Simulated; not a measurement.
# Zone-centre vibrations of GaN

GaN (space group P6₃mc, No. 186), a = 3.152 Å and c = 5.138 Å. The modes were computed with LDA from the forces in 3 × 3 × 2 supercells with displaced atoms (a plane-wave cutoff of 420 eV and 9 × 9 × 6 k-points for the unit cell), at the computed lattice constants. Each line is drawn with a width of 10 cm⁻¹, chosen for the plot; the lines are those of transverse modes, and the longitudinal ones of polar modes lie higher.

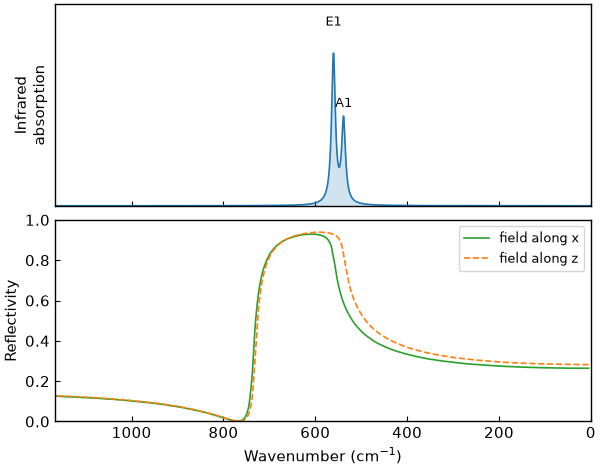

Of the 12 modes at the zone centre three are acoustic. The other 9 lie at six frequencies. In the infrared spectrum the E1 mode at 560.4 cm⁻¹ is the strongest. With the field along x more than 80 % of the light is reflected from about 560 to 705 cm⁻¹: the reststrahlen band. The reflectivity treats each mode as an oscillator whose damping is assumed to be 2 % of its frequency.

| frequency (cm⁻¹) | modes | infrared (strongest = 100) |
| --- | --- | --- |
| 139.8 | 2 | 0 |
| 335.9 | 1 | 0 |
| 538.4 | 1 | 55 |
| 560.4 | 2 | 100 |
| 569.5 | 2 | 0 |
| 698.0 | 1 | 0 |

Measured cost: 21 min on 1 × NVIDIA GB200 (shared by up to 2 runs) with 18 threads of Arm Neoverse V2, shared host (finite-displacement phonons and thermal conductivity, LDA, GaN, 4 atoms in the unit cell, k-mesh 9×9×6, cutoff 420 eV, supercell 3×3×2, third-order supercell 3×3×2, dense mesh 19×19×9).
